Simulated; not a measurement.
# Al3Cu: scans of the energy surface, part 2 of 3

This session takes Al3Cu and sets out to break the symmetry and see whether a relaxation comes back.

DFT PBEsol, scalar-relativistic, plane waves, PAW.

## (5) Relaxation of the disturbed structure

input.yaml

```yaml
crystal:
  lattice:
    - [3.8923537778, 0.0, 0.0]
    - [0.0, 3.8923537778, 0.0]
    - [0.0, 0.0, 3.8923537778]
  atoms:
    - { symbol: Al, position: [-0.0332825652, 0.4308153073, 0.4932044619] }
    - { symbol: Al, position: [0.4667174348, -0.0691846927, 0.4932044619] }
    - { symbol: Al, position: [0.4667174348, 0.4308153073, -0.0067955381] }
    - { symbol: Cu, position: [0.0998476955, 0.2075540781, 0.0203866143] }
basis:
  ecutwfc: 420
kpoints:
  mp_grid: { grid: [10, 10, 10] }
hamiltonian:
  xc: pbesol
scf:
  occupations: { method: gaussian, width: 0.15 }
output:
  forces: true
  stress: true
  eigenvalues: true
relax:
  adjacent_minimum: "off"
  f_tol: 0.01
  max_steps: 80
  cell: { stress_tol: 0.1 }
```

On the command line:

```sh
$ dft run input.yaml --threads 2 --pin off --max-ram 5120MiB --backend cpu --events-out ev --progress --plain --runs-dir out
```

Log:

```text
Warning: RAYON_NUM_THREADS=2 ignored (pool sized by the plan → 2); use --threads N
Engine: dft, x86_64-unknown-linux-gnu
Pseudopotentials: kind: paw
Pseudopotential: Al, paw, valence charge 3, recommended cutoff 420 eV (normal), Al.paw
Pseudopotential: Cu, paw, valence charge 19, recommended cutoff 420 eV (normal), Cu.paw
Functional definition: PBEsol
  exchange = pbesol_x
  correlation = pbesol_c
Crystal: 4 atoms, lattice volume = 58.971 Å³
Basis set: ecut = 420 eV, 1189 PW (Γ), exchange–correlation on 54×54×54 points (8 copies of the dense FFT grid, shifted against one another)
Bands: 18, of which v1, the nominal top of the filled ones, is band 14 counted from 1 (13 counted from 0)
Symmetry: 1 space group operations
Space group: P1 (ITA 1), of the structure as read, at distance tolerance 3.9e-5 Å
k-points: 504 of 1000 (time reversal used)
Non-local potential: Al, projectors of the file, l = 0: 2, l = 1: 2, l = 2: 1
Non-local potential: Cu, projectors of the file, l = 0: 3, l = 1: 2, l = 2: 3, l = 3: 1
PAW form: soft (Blöchl's): semilocal exchange-correlation on the pseudo side does not see the compensation charge
PAW frozen core: Al, regenerated for the run's functional, and the local potential with it (the file was generated under x = pbe(κ = 0.804, μ = 0.2195149727645171), c = pbe(β = 0.06672455060314922))
PAW frozen core: Cu, regenerated for the run's functional, and the local potential with it (the file was generated under x = pbe(κ = 0.804, μ = 0.2195149727645171), c = pbe(β = 0.06672455060314922))
PAW one-centre angular grid: Al, 110 points (default); XC on 64 Gauss nodes
PAW one-centre angular grid: Cu, 590 points (default); XC on 64 Gauss nodes
Initial density: superposition of atomic densities (neutral atoms: chi_scale 0, normalization atom), corrected by the library's trained network
Initial wavefunctions: pseudopotential atomic-orbital guess
Functional: x = pbesol(κ = 0.804, μ = 0.12345679012345678), c = pbesol(β = 0.046)
SCF iter   1: F=—  HF=-8157.787153 eV  |F-HF|=—  |Δ(HF+E_count)|=         —  Δρ=4.81e-3  dr2=1.08e-2  ethr=1.77e-3  ⟨swp⟩=6.2  Hψ=50298  notcnv=0
preconditioner: auto → Kerker (q_TF=auto, 2.410 Å⁻¹)  [metal: Δε(μ)=0.004 eV  Ē_g=7.788 eV  σ=0.150 eV  W_gap=0.02  n_scr=18 (ndim 8)  ℏωp=21.6 eV  f_vac=0.000  D(μ)=1.60/eV (n_scr^D=6)]
SCF iter   2: F=—  HF=-8157.785550 eV  |F-HF|=—  |Δ(HF+E_count)|=   1.60e-3  Δρ=4.40e-3  dr2=9.34e-3  ethr=3.87e-5  ⟨swp⟩=2.6  Hψ=19277  notcnv=0
SCF iter   3: F=—  HF=-8157.785041 eV  |F-HF|=—  |Δ(HF+E_count)|=   5.09e-4  Δρ=2.62e-3  dr2=2.87e-3  ethr=3.34e-5  ⟨swp⟩=2.1  Hψ=13653  notcnv=0
SCF iter   4: F=—  HF=-8157.783777 eV  |F-HF|=—  |Δ(HF+E_count)|=   1.26e-3  Δρ=5.33e-4  dr2=1.92e-4  ethr=1.03e-5  ⟨swp⟩=2.3  Hψ=15077  notcnv=0
SCF iter   5: F=—  HF=-8157.783764 eV  |F-HF|=—  |Δ(HF+E_count)|=   1.27e-5  Δρ=3.26e-4  dr2=4.35e-5  ethr=6.85e-7  ⟨swp⟩=2.0  Hψ=13101  notcnv=0
SCF iter   6: F=—  HF=-8157.783748 eV  |F-HF|=—  |Δ(HF+E_count)|=   1.66e-5  Δρ=5.80e-5  dr2=2.19e-6  ethr=1.55e-7  ⟨swp⟩=2.2  Hψ=14125  notcnv=0
SCF iter   7: F=—  HF=-8157.783747 eV  |F-HF|=—  |Δ(HF+E_count)|=   7.99e-7  Δρ=3.14e-5  dr2=3.79e-7  ethr=7.83e-9  ⟨swp⟩=2.1  Hψ=13885  notcnv=0
SCF iter   8: F=-8157.783747 eV  HF=-8157.783747 eV  |F-HF|=3.95e-9  |Δ(HF+E_count)|=   1.71e-8  Δρ=4.04e-6  dr2=1.32e-8  ethr=3.57e-10  ⟨swp⟩=4.6  Hψ=32899  notcnv=0
SCF 1 converged in 8 iterations: F = -8157.783747 eV  dr2 = 1.32e-8
relax step   1: F+E_penalty+E_count = -8157.78374692 eV  Δ(F+E_penalty+E_count) = +0.000e0 eV  max|allowed force component| = 1.311e1 eV/Å  Δτ_max = 0.0000 Å  P = +35.750 GPa  Ω = 58.971 Å³  (8 SCF iters, dr2 threshold 1.00e-7 eV, accepted)
Crystal: 4 atoms, lattice volume = 63.932 Å³
Basis set: ecut = 420 eV, 1263 PW (Γ), exchange–correlation on 54×54×54 points (8 copies of the dense FFT grid, shifted against one another)
Initial density: handed on by an earlier stage of this run
Initial wavefunctions: those handed on with the density
iter 1 solved again at ethr=6.41e-4 eV; its pass at ethr=3.10e-3 eV (dr2=1.80e-1 eV) is discarded
SCF iter   1: F=—  HF=-8160.798428 eV  |F-HF|=—  |Δ(HF+E_count)|=         —  Δρ=1.90e-2  dr2=1.80e-1  ethr=6.41e-4  ⟨swp⟩=1.0  Hψ=60314  notcnv=0
preconditioner: auto → Kerker (q_TF=auto, 2.378 Å⁻¹)  [metal: Δε(μ)=0.001 eV  Ē_g=7.241 eV  σ=0.150 eV  W_gap=0.00  n_scr=18 (ndim 8)  ℏωp=20.8 eV  f_vac=0.000  D(μ)=1.55/eV (n_scr^D=6)]
SCF iter   2: F=—  HF=-8160.755912 eV  |F-HF|=—  |Δ(HF+E_count)|=   4.25e-2  Δρ=1.44e-2  dr2=6.62e-2  ethr=6.41e-4  ⟨swp⟩=2.0  Hψ=14853  notcnv=0
SCF iter   3: F=—  HF=-8160.752458 eV  |F-HF|=—  |Δ(HF+E_count)|=   3.45e-3  Δρ=1.04e-2  dr2=5.61e-2  ethr=2.37e-4  ⟨swp⟩=2.0  Hψ=21536  notcnv=0  defer=39
SCF iter   4: F=—  HF=-8160.738838 eV  |F-HF|=—  |Δ(HF+E_count)|=   1.36e-2  Δρ=3.23e-3  dr2=5.23e-3  ethr=2.00e-4  ⟨swp⟩=2.1  Hψ=15189  notcnv=0  defer=39
SCF iter   5: F=—  HF=-8160.738014 eV  |F-HF|=—  |Δ(HF+E_count)|=   8.24e-4  Δρ=3.11e-4  dr2=1.01e-4  ethr=1.87e-5  ⟨swp⟩=1.5  Hψ=14621  notcnv=0  defer=34
SCF iter   6: F=—  HF=-8160.738020 eV  |F-HF|=—  |Δ(HF+E_count)|=   6.51e-6  Δρ=2.64e-4  dr2=3.96e-5  ethr=3.60e-7  ⟨swp⟩=2.2  Hψ=13716  notcnv=0  defer=34
SCF iter   7: F=—  HF=-8160.738013 eV  |F-HF|=—  |Δ(HF+E_count)|=   6.87e-6  Δρ=4.44e-5  dr2=1.23e-6  ethr=1.41e-7  ⟨swp⟩=2.6  Hψ=14625  notcnv=0  defer=34
SCF iter   8: F=-8160.738013 eV  HF=-8160.738013 eV  |F-HF|=1.15e-7  |Δ(HF+E_count)|=   5.85e-9  Δρ=1.87e-5  dr2=2.10e-7  ethr=1.43e-9  ⟨swp⟩=5.4  Hψ=45083  notcnv=0
SCF 2 converged in 8 iterations: F = -8160.738013 eV  dr2 = 2.10e-7
relax step   2: F+E_penalty+E_count = -8160.73801334 eV  Δ(F+E_penalty+E_count) = -2.954e0 eV  max|allowed force component| = 4.893e0 eV/Å  Δτ_max = 0.1330 Å  P = +11.416 GPa  Ω = 63.932 Å³  energy of the carried Pulay correction = -2.058e-3 eV  (8 SCF iters, dr2 threshold 4.00e-7 eV, accepted)
Crystal: 4 atoms, lattice volume = 64.076 Å³
Basis set: ecut = 420 eV, 1265 PW (Γ), exchange–correlation on 54×54×54 points (8 copies of the dense FFT grid, shifted against one another)
iter 1 solved again at ethr=8.24e-4 eV; its pass at ethr=3.10e-3 eV (dr2=2.31e-1 eV) is discarded
SCF iter   1: F=—  HF=-8161.996305 eV  |F-HF|=—  |Δ(HF+E_count)|=         —  Δρ=2.63e-2  dr2=2.32e-1  ethr=8.24e-4  ⟨swp⟩=1.0  Hψ=55873  notcnv=0
preconditioner: auto → Kerker (q_TF=auto, 2.377 Å⁻¹)  [metal: Δε(μ)=0.002 eV  Ē_g=6.787 eV  σ=0.150 eV  W_gap=0.01  n_scr=18 (ndim 8)  ℏωp=20.7 eV  f_vac=0.000  D(μ)=1.44/eV (n_scr^D=6)]
SCF iter   2: F=—  HF=-8161.925832 eV  |F-HF|=—  |Δ(HF+E_count)|=   7.05e-2  Δρ=1.45e-2  dr2=9.06e-2  ethr=8.24e-4  ⟨swp⟩=2.0  Hψ=14508  notcnv=0
SCF iter   3: F=—  HF=-8161.913957 eV  |F-HF|=—  |Δ(HF+E_count)|=   1.19e-2  Δρ=1.61e-2  dr2=9.61e-2  ethr=3.24e-4  ⟨swp⟩=2.4  Hψ=19904  notcnv=0  defer=31
SCF iter   4: F=—  HF=-8161.892584 eV  |F-HF|=—  |Δ(HF+E_count)|=   2.14e-2  Δρ=1.27e-3  dr2=1.45e-3  ethr=3.24e-4  ⟨swp⟩=2.0  Hψ=16160  notcnv=0  defer=36
SCF iter   5: F=—  HF=-8161.892413 eV  |F-HF|=—  |Δ(HF+E_count)|=   1.72e-4  Δρ=2.16e-4  dr2=4.59e-5  ethr=5.19e-6  ⟨swp⟩=2.2  Hψ=16447  notcnv=0  defer=33
SCF iter   6: F=—  HF=-8161.892422 eV  |F-HF|=—  |Δ(HF+E_count)|=   9.84e-6  Δρ=1.88e-4  dr2=2.09e-5  ethr=1.64e-7  ⟨swp⟩=2.5  Hψ=16159  notcnv=0  defer=33
SCF iter   7: F=—  HF=-8161.892419 eV  |F-HF|=—  |Δ(HF+E_count)|=   3.35e-6  Δρ=1.98e-5  dr2=2.84e-7  ethr=1.43e-9  ⟨swp⟩=5.4  Hψ=53576  notcnv=0
SCF iter   8: F=-8161.892419 eV  HF=-8161.892419 eV  |F-HF|=1.69e-7  |Δ(HF+E_count)|=   5.05e-8  Δρ=1.72e-5  dr2=1.49e-7  ethr=1.02e-9  ⟨swp⟩=4.3  Hψ=35234  notcnv=0
SCF 3 converged in 8 iterations: F = -8161.892419 eV  dr2 = 1.49e-7
relax step   3: F+E_penalty+E_count = -8161.89241897 eV  Δ(F+E_penalty+E_count) = -1.154e0 eV  max|allowed force component| = 2.019e0 eV/Å  Δτ_max = 0.1947 Å  P = +2.155 GPa  Ω = 64.076 Å³  energy of the carried Pulay correction = -2.115e-3 eV  (8 SCF iters, dr2 threshold 4.00e-7 eV, accepted)
[... 13 lines left out ...]
relax step   4: F+E_penalty+E_count = -8162.26349453 eV  Δ(F+E_penalty+E_count) = -3.711e-1 eV  max|allowed force component| = 7.170e-1 eV/Å  Δτ_max = 0.1953 Å  P = +0.357 GPa  Ω = 61.976 Å³  energy of the carried Pulay correction = -1.266e-3 eV  (8 SCF iters, dr2 threshold 4.00e-7 eV, accepted)
[... 12 lines left out ...]
relax step   5: F+E_penalty+E_count = -8162.43398102 eV  Δ(F+E_penalty+E_count) = -1.705e-1 eV  max|allowed force component| = 5.503e-1 eV/Å  Δτ_max = 0.1702 Å  P = +1.586 GPa  Ω = 59.270 Å³  energy of the carried Pulay correction = -1.288e-4 eV  (7 SCF iters, dr2 threshold 4.00e-7 eV, accepted)
[... 12 lines left out ...]
relax step   6: F+E_penalty+E_count = -8162.54251795 eV  Δ(F+E_penalty+E_count) = -1.085e-1 eV  max|allowed force component| = 1.624e-1 eV/Å  Δτ_max = 0.2000 Å  P = -0.280 GPa  Ω = 59.243 Å³  energy of the carried Pulay correction = -1.175e-4 eV  (7 SCF iters, dr2 threshold 4.00e-7 eV, accepted)
[... 10 lines left out ...]
relax step   7: F+E_penalty+E_count = -8162.55376258 eV  Δ(F+E_penalty+E_count) = -1.124e-2 eV  max|allowed force component| = 6.741e-3 eV/Å  Δτ_max = 0.0650 Å  P = +0.107 GPa  Ω = 58.914 Å³  energy of the carried Pulay correction = +2.471e-5 eV  (6 SCF iters, dr2 threshold 4.00e-7 eV, accepted)
[... 11 lines left out ...]
relax step   8: F+E_penalty+E_count = -8162.55380212 eV  Δ(F+E_penalty+E_count) = -3.953e-5 eV  max|allowed force component| = 3.954e-4 eV/Å  Δτ_max = 0.0035 Å  P = -0.006 GPa  Ω = 58.979 Å³  energy of the carried Pulay correction = -3.445e-6 eV  (6 SCF iters, dr2 threshold 8.36e-8 eV, accepted)
Initial wavefunctions: pseudopotential atomic-orbital guess (no wavefunctions were taken with the density)
iter 1 solved again at ethr=1.28e-7 eV; its pass at ethr=3.10e-3 eV (dr2=3.58e-5 eV) is discarded
SCF iter   1: F=—  HF=-8162.553825 eV  |F-HF|=—  |Δ(HF+E_count)|=         —  Δρ=2.37e-6  dr2=2.74e-9  ethr=1.28e-7  ⟨swp⟩=3.0  Hψ=70752  notcnv=0
eigensolver tolerance schedule: the retry pair's looser diagonalisation over-reported the residual by 13056.93 of it (diagonalisation noise at 1.16 of the residual, at the tolerance the schedule requests for it); recorded, not acted on — ethr = c·dr2/N_el stays at c = 1.0e-1
preconditioner: auto → Kerker (q_TF=auto, 2.410 Å⁻¹)  [metal: Δε(μ)=0.117 eV  Ē_g=6.871 eV  σ=0.150 eV  W_gap=0.40  n_scr=18 (ndim 8)  ℏωp=21.6 eV  f_vac=0.000  D(μ)=1.01/eV (n_scr^D=6)]
SCF iter   2: F=—  HF=-8162.553801 eV  |F-HF|=—  |Δ(HF+E_count)|=   2.43e-5  Δρ=8.86e-7  dr2=5.45e-10  ethr=9.78e-12  ⟨swp⟩=3.2  Hψ=20555  notcnv=0
SCF iter   3: F=—  HF=-8162.553801 eV  |F-HF|=—  |Δ(HF+E_count)|=  3.91e-11  Δρ=7.55e-7  dr2=3.44e-10  ethr=1.95e-12  ⟨swp⟩=2.0  Hψ=12967  notcnv=0
iter 4 did not close the SCF: its close was put off for the readings that it lacked (scf_convergence_deferred on its scf_iter line)
SCF iter   4: F=-8162.553801 eV  HF=-8162.553801 eV  |F-HF|=1.01e-10  |Δ(HF+E_count)|=  3.55e-11  Δρ=4.43e-7  dr2=7.30e-11  ethr=1.23e-12  ⟨swp⟩=2.5  Hψ=13614  notcnv=0
iter 5 did not close the SCF: its close was put off for the readings that it lacked (scf_convergence_deferred on its scf_iter line)
SCF iter   5: F=-8162.553801 eV  HF=-8162.553801 eV  |F-HF|=1.82e-12  |Δ(HF+E_count)|=  2.46e-11  Δρ=6.78e-8  dr2=4.36e-12  ethr=1.00e-12  ⟨swp⟩=2.3  Hψ=12336  notcnv=0
SCF iter   6: F=-8162.553801 eV  HF=-8162.553801 eV  |F-HF|=9.09e-13  |Δ(HF+E_count)|=  9.09e-13  Δρ=4.77e-8  dr2=1.41e-12  ethr=1.00e-12  ⟨swp⟩=2.1  Hψ=25273  notcnv=0
SCF 9 converged in 6 iterations: F = -8162.553801 eV  dr2 = 1.41e-12
relax step   9: F+E_penalty+E_count = -8162.55380096 eV  Δ(F+E_penalty+E_count) = +1.155e-6 eV  max|allowed force component| = 3.957e-4 eV/Å  Δτ_max = 0.0000 Å  P = -0.010 GPa  Ω = 58.979 Å³  stress off target by 2.31e-2 GPa  SCF on the basis re-selected at this cell (its energy is not comparable with the rows above)  (6 SCF iters)
basis re-selected at this cell: Δ(F+E_penalty+E_count) = +1.155e-6 eV, ΔP = -0.004 GPa vs the last step (what re-selecting the basis moved, of the pressure what is left beyond the Pulay correction that the steps carried, after the strain that the cell walked since its last selection, with what the two solves' SCF thresholds leave and, on support functions, any second-order correction that the steps lacked; it is no measure of the basis error at this ecutwfc). This SCF's stress stands 2.31e-2 GPa from its target on what of the cell is left free (relax.cell.stress_tol is 1.00e-1 GPa) and its largest allowed force component is 3.96e-4 eV/Å (relax.f_tol is 1.00e-2 eV/Å): within both
SCF converged after 6 iterations
Free energy (F): -8162.553801 eV
Harris-Foulkes:  -8162.553801 eV  (|F-HF|=9.09e-13)
Internal energy: -8162.542492 eV  (E = F + TS)
E sigma→0 (E₀):  -8162.548147 eV
Entropy (-TS):   -0.011309 eV (-2.827 meV/atom)
Fermi energy:    10.221534 eV
--- Per-component energies (eV) ---
  E_band       = -447.186122
  E_kinetic    = 370.614127
  E_local      = -6011.386395  (includes V_loc(G=0)·N_el)
  E_nonlocal   = 421.176933
  E_hartree    = 2717.476979
  E_xc         = -208.241293
  E_vxc        = -204.172373  (∫ρ·V_xc dr)
  E_paw        = -2989.543280  (= ΣΔE_a)
  E_vpaw       = -458.372678  (= ΣTr[D̂ρ^β])
  E_aug_tail   = 0.000263  (compensation charges beyond the density's cutoff)
  E_ewald      = -2462.903445
  E_core_change = 0.263619  (= ΣΔE_core)
  E_smearing   = -0.011309  (= −TS)
  E_closure    = -0.000000  (closes the sum)
  Σ components = -8162.553801   (vs F -8162.553801, Δ=0.00e0)
--- Forces (eV/Å), atoms counted from 1 ---
  atom   1  Al     0.00023036     0.00000651     0.00024523
  atom   2  Al    -0.00004748    -0.00021886     0.00016507
  atom   3  Al    -0.00000848     0.00002508    -0.00001464
  atom   4  Cu    -0.00017431     0.00018721    -0.00039565
  max |Σ_I F_I| component: 9.12e-8 eV/Å
--- Stress (GPa, compression-positive) ---
       -0.023135       0.000115      -0.000028
        0.000115       0.012767       0.000214
       -0.000028       0.000214      -0.018221
  P = ⅓ Tr σ = -0.0095 GPa (-0.095 kbar)
--- Band table (eV; the first three rows and the last of 504) ---
  k-point 0: bands = ["-102.8512", "-60.3685", "-60.3684", "-60.3684", "-1.0820", "5.8670", "5.8676", "6.6131", "6.6131", "6.6131", "7.7692", "7.7697", "7.7729", "9.5850", "10.7299", "10.7327", "16.6829", "16.6830"]
  k-point 1: bands = ["-102.8512", "-60.3685", "-60.3685", "-60.3684", "-0.9840", "5.6589", "5.8895", "6.5488", "6.5490", "6.6164", "7.1493", "7.9228", "7.9263", "9.9353", "10.7877", "11.4516", "15.5007", "15.5037"]
  k-point 2: bands = ["-102.8512", "-60.3685", "-60.3684", "-60.3684", "-0.6908", "4.7774", "5.9480", "6.4209", "6.4213", "6.6251", "6.7379", "8.3204", "8.3237", "10.1965", "10.9608", "13.1906", "14.0301", "14.0333"]
  k-point 503: bands = ["-102.8511", "-60.3685", "-60.3685", "-60.3685", "4.8609", "4.8610", "4.8613", "5.1944", "6.1720", "6.1721", "6.1725", "6.8310", "6.8313", "7.6857", "8.3363", "8.3368", "8.3368", "22.3607"]
--- Relaxed structure (8 steps of the walk, 8 accepted, 1 SCFs on fresh bases) ---
  F+E_penalty+E_count = -8162.55380096 eV   max|allowed force component| = 3.957e-4 eV/Å   (the final SCF, on the basis selected at the relaxed cell)
  cell:  # Å, volume = 58.9788 Å³
    - [3.8928652435476097, -4.830559861766152e-6, 1.1927167963083284e-6]
    - [-4.830559861766152e-6, 3.8919785148788364, -8.966680717955645e-6]
    - [1.1927167963083284e-6, -8.966680717955645e-6, 3.892743798653929]
  atoms:
    - { symbol: Al, position: [-1.3250147016786847e-5, 0.5000050429821086, 0.4999846635807765] }
    - { symbol: Al, position: [0.49999703696580156, 1.3409975314506646e-5, 0.499989057794953] }
    - { symbol: Al, position: [0.4999949048267519, 0.5000040210998036, -1.4934997460710094e-5] }
    - { symbol: Cu, position: [2.1308254463450196e-5, -2.247405722676763e-5, 4.121362173104053e-5] }
```

Wall time 3.3 min (2 threads of Intel Xeon Platinum 8488C (Sapphire Rapids), shared host); peak memory 0.9 GiB.

Relaxation path:

| step | E - E(step 1) (eV/cell) | largest force component (eV/Å) | pressure (GPa) | volume (Å³) |
| --- | --- | --- | --- | --- |
| 1 | 0.0000 | 13.1114 | 35.75 | 58.97 |
| 2 | -2.9543 | 4.8927 | 11.42 | 63.93 |
| 3 | -4.1087 | 2.0185 | 2.16 | 64.08 |
| 4 | -4.4797 | 0.7170 | 0.36 | 61.98 |
| 5 | -4.6502 | 0.5503 | 1.59 | 59.27 |
| 6 | -4.7588 | 0.1624 | -0.28 | 59.24 |
| 7 | -4.7700 | 0.0067 | 0.11 | 58.91 |
| 8 | -4.7701 | 0.0004 | -0.01 | 58.98 |
| 9 | -4.7701 | 0.0004 | -0.01 | 58.98 |

Step 1 is the start. Step 9 repeats the geometry before it on a plane-wave basis chosen anew for that cell, so its energy need not be comparable with the rows above.

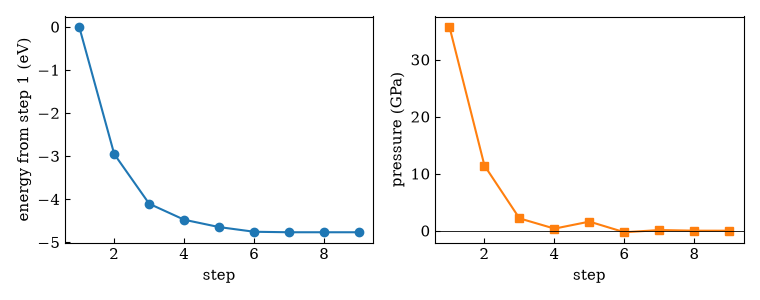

Energy and pressure along the relaxation.

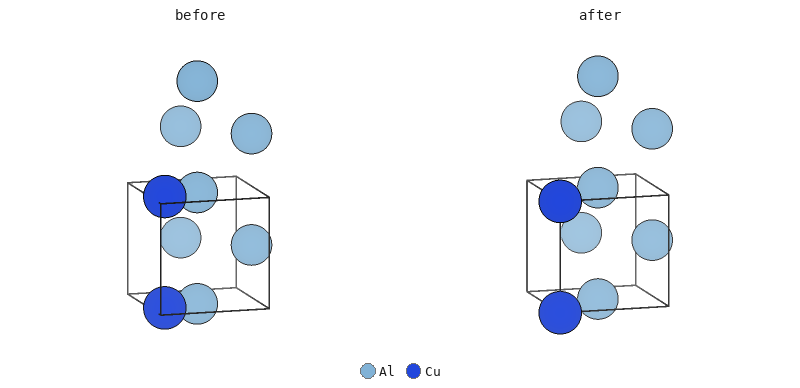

Before and after, at one scale.

|  | before | after | change |
| --- | --- | --- | --- |
| a (Å) | 3.892 | 3.893 | 0.0 % |
| b (Å) | 3.892 | 3.892 | 0.0 % |
| c (Å) | 3.892 | 3.893 | 0.0 % |
| volume (Å³/atom) | 14.74 | 14.74 | 0.0 % |
| shortest distance (Å) | 1.675 | 2.752 | +64.3 % |
| space group (0.01 Å) | P1 | Pm-3m | changed |

(Continued in part 3 of 3.)
